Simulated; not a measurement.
# Se on the Cl site in ZnCl₂: how the atoms around it move

Se on the Cl site in ZnCl₂, a crystal with space group I4̄2d: charge state −1, in a supercell of 72 atoms. The atoms were relaxed with LDA.

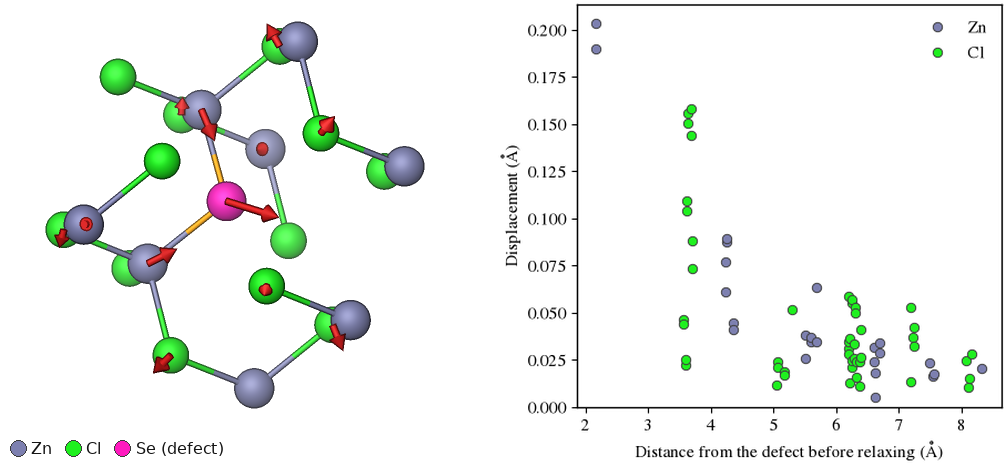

Left: the surroundings of the defect before relaxing, with arrows 4 times as long as the displacements. Right: how far each other atom moves.

The nearest neighbours of the Se atom are two Zn. Their distance from it grows from 2.17 to 2.26 Å on average. Se itself leaves the site's centre by 0.47 Å. The largest displacement of another atom is 0.20 Å; beyond 6.0 Å, half the shortest distance between a defect and its periodic image, no atom moves by more than 0.06 Å.

Measured cost: 4.5 min on 4 threads of Arm Neoverse V1, shared host (relaxation of atoms, LDA, Zn24SeCl47, 72 atoms, charge -1, k-mesh 1×1×1, cutoff 420 eV).
